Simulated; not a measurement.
Single-point calculation of AlHSBr₂ (charge −1)

System: AlHSBr₂, charge −1, multiplicity 2.
Method: UKS SVWN5/def2-TZVPP.

The geometry comes from this level: PBE0-D4/def2-TZVP. Figures and captions count atoms from 1; the log counts them from 0 in places.

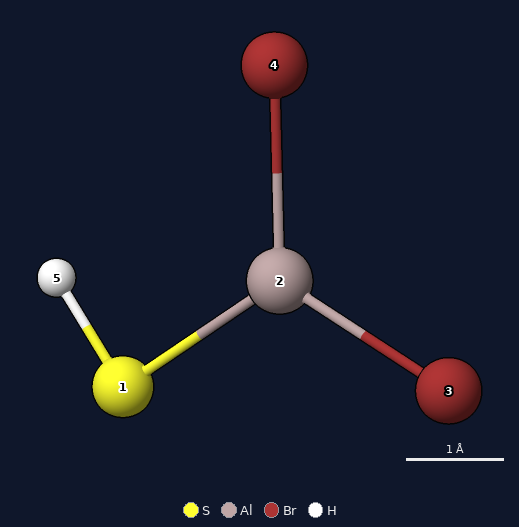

*The structure (ball-and-stick view, seen at a tilt; atoms are numbered from 1 in the order of the input). Sticks mark near contacts.*

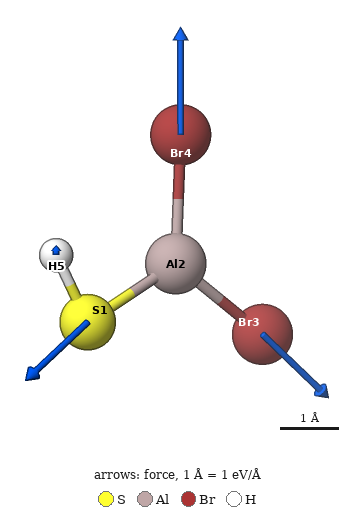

*Forces on the atoms as blue arrows (ball-and-stick view, seen at a tilt; atoms are numbered from 1 in the order of the input); the smallest are left out.*

The largest act on Br4 (1.88 eV/Å); Br3 (1.82 eV/Å); S1 (1.71 eV/Å). The geometry is not a stationary point of this energy.

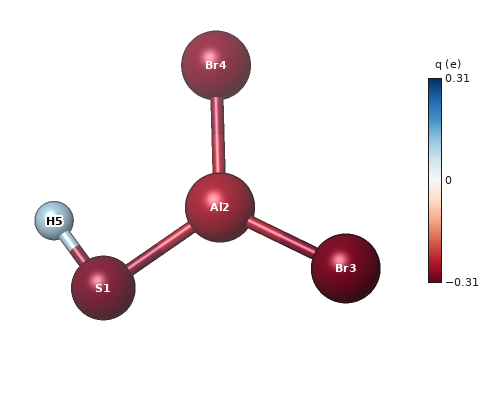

*Mulliken charges, as the colour of each atom (ball-and-stick view, seen at a tilt; atoms are numbered from 1 in the order of the input).*

By element: S −0.29, Al −0.26, Br −0.29 to −0.28 and H +0.12 e.

The input that produced these results follows, with the program's output.

**Input**
```yaml
crystal:
  periodic: [false, false, false]
  atoms:
    - {symbol: S, position_ang: [0.019163, 1.707036, 0.307201]}
    - {symbol: Al, position_ang: [0.235393, -0.435832, 0.145476]}
    - {symbol: Br, position_ang: [1.717506, -1.466370, 1.462411]}
    - {symbol: Br, position_ang: [-0.994964, -1.613734, -1.307918]}
    - {symbol: H, position_ang: [-0.927198, 1.735299, -0.648671]}
basis:
  gaussian: {orbitals: def2-TZVPP}
total_charge: -1
magnetization: {spin_polarized: true, initial_magnetization: 1}
hamiltonian: {xc: {name: SVWN5}, pseudopotentials: {relativity: scalar}}
accuracy: high
output: {forces: true}
```

Run as:
```bash
dft run in.yaml --threads 4 --pin off --events-out ev --progress --plain --max-ram 10444MiB
```

**Output**
```
Functional definition: SVWN5
  name "SVWN5"
  cite "Dirac, Proc. Camb. Phil. Soc. 26, 376 (1930) doi:10.1017/S0305004100016108"
  cite "Slater, Phys. Rev. 81, 385 (1951) doi:10.1103/PhysRev.81.385"
  cite "Vosko, Wilk & Nusair, Can. J. Phys. 58, 1200 (1980) doi:10.1139/p80-159"
  exchange = slater_x
  correlation = vwn5_c
2919 factors; integrals over basis functions are off by at most 4.6e-9 eV
mean field evaluation 1: about -158670.2499 eV, gradient 1.8e1 eV
mean field evaluation 2: about -158669.4882 eV, gradient 2.0e1 eV
mean field evaluation 4: about -158670.9505 eV, gradient 7.9e-1 eV
mean field evaluation 8: about -158670.9490 eV, gradient 6.5e-1 eV
mean field evaluation 16: about -158670.9527 eV, gradient 3.7e-4 eV
mean field evaluation 32: about -158670.7922 eV, gradient 9.6e-1 eV
mean field -158670.95267082 eV, -5831.0499596180 hartree, gradient 3.4e-8 eV, S^2 0.751764; 4 other end points of the search recorded, 0 dependent functions left out
the calculation of the forces begins
reference -158670.95267354 eV, -5831.0499597180 hartree; 51, 50 occupied and 143, 144 virtual orbitals, 2919 factors
Total energy: -158670.95267354 eV, -5831.0499597180 hartree
Relativity: scalar
Atom 0 at     0.019163     1.707036     0.307201 Å, force     0.016547     1.675981     0.316248 eV/Å
Atom 1 at     0.235393    -0.435832     0.145476 Å, force    -0.073548     0.037377    -0.074555 eV/Å
Atom 2 at     1.717506    -1.466370     1.462411 Å, force     1.235921    -0.712472     1.126368 eV/Å
Atom 3 at    -0.994964    -1.613734    -1.307918 Å, force    -1.076408    -0.913016    -1.248973 eV/Å
Atom 4 at    -0.927198     1.735299    -0.648671 Å, force    -0.102511    -0.087871    -0.119089 eV/Å
Dipole moment:    -0.038308    -0.223092    -0.077847 e Å
```

**Results in brief**

| quantity | value |
| --- | --- |
| outcome | converged |
| total energy | −158670.9527 eV |
| ⟨S²⟩ | 0.752 |
| SCF solution under orbital rotations | stable |
| largest force (length of the vector) | 1.885 eV/Å |
| hardware | 4 threads of Arm Neoverse V2, 23 GiB of memory available, shared host |
| wall time | 11 s (CPU time 38 s) |
| peak memory | 0.83 GiB |
